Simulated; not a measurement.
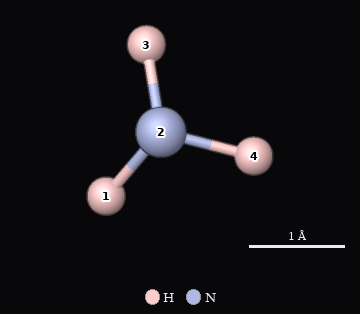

**Figure 1.** The starting structure (ball-and-stick view, seen at a tilt; atoms are numbered from 1 in the order of the input).

## Run report: NH$_{3}$, geometry relaxation

NH$_{3}$, computed with RKS PBE0-D4/def2-TZVP.

Figures and captions count atoms from 1; the log counts them from 0 in places.

## Input
```yaml
crystal:
  periodic: [false, false, false]
  atoms:
    - {symbol: H, position_ang: [0.617137, 0.968615, 1.469856]}
    - {symbol: N, position_ang: [0.205076, 0.923325, 0.543662]}
    - {symbol: H, position_ang: [0.947162, 0.857868, -0.146560]}
    - {symbol: H, position_ang: [-0.335221, 1.765152, 0.373733]}
basis:
  gaussian: {orbitals: def2-TZVP}
hamiltonian: {xc: pbe0, dispersion: d4}
relax: {f_tol: 0.005, max_steps: 200}
```

Machine: 4 threads of Intel Xeon @ 2.50GHz, 180 GiB of memory available, shared host.

Launched with:
```bash
dft run in.yaml --threads 4 --pin off --events-out ev --progress --plain --max-ram 9574MiB
```

## The program's output
```
Functional definition: PBE0
  name "PBE0"
  cite "Adamo & Barone, J. Chem. Phys. 110, 6158 (1999) doi:10.1063/1.478522"
  cite "Perdew, Burke & Ernzerhof, Phys. Rev. Lett. 77, 3865 (1996) doi:10.1103/PhysRevLett.77.3865"
  parent pbe
  parameter a = 0.25
  parameter kappa = 0.804
  parameter beta = 0.06672455060314922
  exchange = (1 - a)*pbe_x(kappa = kappa, mu = beta*pi^2/3) + a*exact_x
  correlation = pbe_c(beta = beta)
287 factors; their error is unknown
mean field evaluation 1: about -1532.4361 eV, gradient 5.4e1 eV
mean field evaluation 2: about -1527.9580 eV, gradient 6.8e1 eV
mean field evaluation 4: about -1537.7930 eV, gradient 1.2e-1 eV
mean field evaluation 8: about -1537.7914 eV, gradient 2.2e-1 eV
mean field -1537.79147603 eV, -56.5127943917 hartree, gradient 4.2e-5 eV, S^2 0.000000; 0 other end points of the search recorded, 0 dependent functions left out
the calculation of the forces begins
reference -1537.79149249 eV, -56.5127949966 hartree; 5, 5 occupied and 44, 44 virtual orbitals, 287 factors
relax step   1: F+E_penalty+E_count = -1537.80057088 eV  Δ(F+E_penalty+E_count) = +0.000e0 eV  max|allowed force component| = 2.225e-1 eV/Å  Δτ_max = 0.0000 Å  (21 SCF iters, accepted)
these checks for a lower state are left out or cut short: starts, cluster_reference, orbital_swaps, neighbouring_geometries, increment
287 factors; their error is unknown
mean field evaluation 16: about -1537.7991 eV, gradient 1.5e-3 eV
mean field -1537.79754206 eV, -56.5130173142 hartree, gradient 8.7e-6 eV, S^2 0.000000; 0 other end points of the search recorded, 0 dependent functions left out
the calculation of the forces begins
reference -1537.79755843 eV, -56.5130179157 hartree; 5, 5 occupied and 44, 44 virtual orbitals, 287 factors
relax step   2: F+E_penalty+E_count = -1537.80663172 eV  Δ(F+E_penalty+E_count) = -6.061e-3 eV  max|allowed force component| = 1.421e-1 eV/Å  Δτ_max = 0.0110 Å  (26 SCF iters, accepted)
these checks for a lower state are left out or cut short: starts, cluster_reference, orbital_swaps, neighbouring_geometries, increment
287 factors; their error is unknown
mean field -1537.79921082 eV, -56.5130786398 hartree, gradient 8.6e-6 eV, S^2 0.000000; 0 other end points of the search recorded, 0 dependent functions left out
the calculation of the forces begins
reference -1537.79922711 eV, -56.5130792386 hartree; 5, 5 occupied and 44, 44 virtual orbitals, 287 factors
relax step   3: F+E_penalty+E_count = -1537.80831685 eV  Δ(F+E_penalty+E_count) = -1.685e-3 eV  max|allowed force component| = 5.226e-2 eV/Å  Δτ_max = 0.0110 Å  (26 SCF iters, accepted)
these checks for a lower state are left out or cut short: starts, cluster_reference, orbital_swaps, neighbouring_geometries, increment
287 factors; their error is unknown
mean field evaluation 32: about -1537.7993 eV, gradient 4.9e-5 eV
mean field -1537.79931149 eV, -56.5130823394 hartree, gradient 8.6e-6 eV, S^2 0.000000; 0 other end points of the search recorded, 0 dependent functions left out
the calculation of the forces begins
reference -1537.79932777 eV, -56.5130829376 hartree; 5, 5 occupied and 44, 44 virtual orbitals, 287 factors
relax step   4: F+E_penalty+E_count = -1537.80842726 eV  Δ(F+E_penalty+E_count) = -1.104e-4 eV  max|allowed force component| = 4.231e-4 eV/Å  Δτ_max = 0.0028 Å  (25 SCF iters, accepted)
```

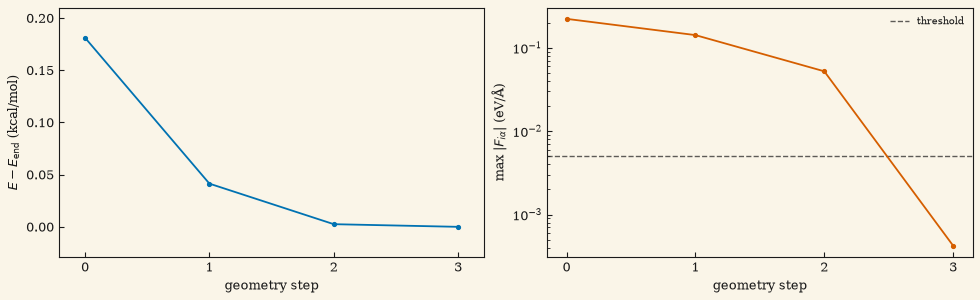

**Figure 2.** Progress of the relaxation, step by step (the first geometry is step 0 here and step 1 in the log).

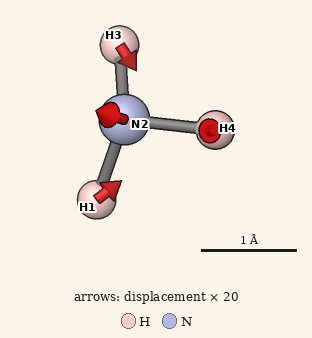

**Figure 3.** The starting structure with the displacements as red arrows, magnified 20 times (ball-and-stick view, seen at a tilt). The two geometries are laid on each other by the best rigid fit. N2 moves most after the best rigid fit: 0.025 Å. By element the largest moves are N 0.025 Å, H 0.018 Å. The energy falls by 0.18 kcal/mol in 3 geometry steps. The largest force component goes from 0.22 to 0.00042 eV/Å. (Atoms are counted from 1 in the order of the input.)

```
287 factors; their error is unknown
mean field -1537.79931149 eV, -56.5130823394 hartree, gradient 8.6e-6 eV, S^2 0.000000; 1 other end points of the search recorded, 0 dependent functions left out
the calculation of the forces begins
reference -1537.79932777 eV, -56.5130829376 hartree; 5, 5 occupied and 44, 44 virtual orbitals, 287 factors
Total energy: -1537.80844354 eV, -56.5134179362 hartree
Atom 0 at     0.617862     0.979582     1.456532 Å, force    -0.000105     0.000033    -0.000423 eV/Å
Atom 1 at     0.191062     0.902873     0.541507 Å, force     0.000019     0.000110     0.000133 eV/Å
Atom 2 at     0.943354     0.869784    -0.135449 Å, force    -0.000170     0.000103     0.000242 eV/Å
Atom 3 at    -0.318124     1.762721     0.378101 Å, force     0.000255    -0.000246     0.000048 eV/Å
Dipole moment:     0.209556     0.282617     0.023355 e Å
```

## Trajectory as extended XYZ (Å, eV, eV/Å), 4 frames, from step=1 to step=4
```
4
Properties=species:S:1:pos:R:3:forces:R:3 step=1 energy=-1537.80057
H     0.6171    0.9686    1.4699   -0.0418   0.1038  -0.2225
N     0.2051    0.9233    0.5437   -0.0323  -0.1206  -0.0410
H     0.9472    0.8579   -0.1466   -0.1430   0.1220   0.2005
H    -0.3352    1.7652    0.3737    0.2170  -0.1052   0.0630
4
Properties=species:S:1:pos:R:3:forces:R:3 step=2 energy=-1537.80663
H     0.6169    0.9741    1.4615    0.0202   0.0562  -0.0172
N     0.1989    0.9142    0.5427   -0.0814  -0.1421  -0.0228
H     0.9439    0.8641   -0.1396    0.0083   0.0529   0.0254
H    -0.3256    1.7625    0.3762    0.0528   0.0329   0.0146
4
Properties=species:S:1:pos:R:3:forces:R:3 step=3 energy=-1537.80832
H     0.6174    0.9788    1.4568    0.0196   0.0101   0.0293
N     0.1928    0.9051    0.5417   -0.0400  -0.0523  -0.0030
H     0.9430    0.8689   -0.1358    0.0308   0.0068  -0.0215
H    -0.3189    1.7622    0.3780   -0.0104   0.0353  -0.0047
4
Properties=species:S:1:pos:R:3:forces:R:3 step=4 energy=-1537.80843
H     0.6179    0.9796    1.4565   -0.0001   0.0000  -0.0004
N     0.1911    0.9029    0.5415    0.0000   0.0001   0.0001
H     0.9434    0.8698   -0.1354   -0.0002   0.0001   0.0002
H    -0.3181    1.7627    0.3781    0.0003  -0.0002   0.0000
```

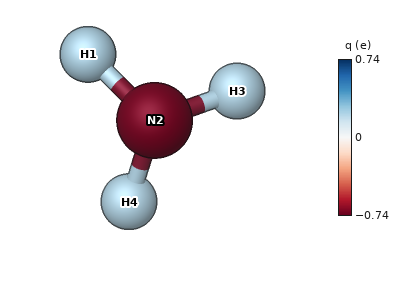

**Figure 4.** Mulliken charges, as the colour of each atom (ball-and-stick view, seen on its broad side; atoms are numbered from 1 in the order of the input; Mulliken charges depend strongly on the basis). By element: H +0.23 and N −0.70 e.

## Results in brief

- outcome: converged
- total energy: −1537.8084 eV
- mean-field energy: −1537.7993 eV
- dispersion energy: −0.0091 eV
- SCF solution under orbital rotations: stable
- largest force (length of the vector) at the end: under 0.001 eV/Å
- dipole moment: 1.69 D
- wall time: 2 s (CPU time 4.8 s)
- peak memory: 0.48 GiB
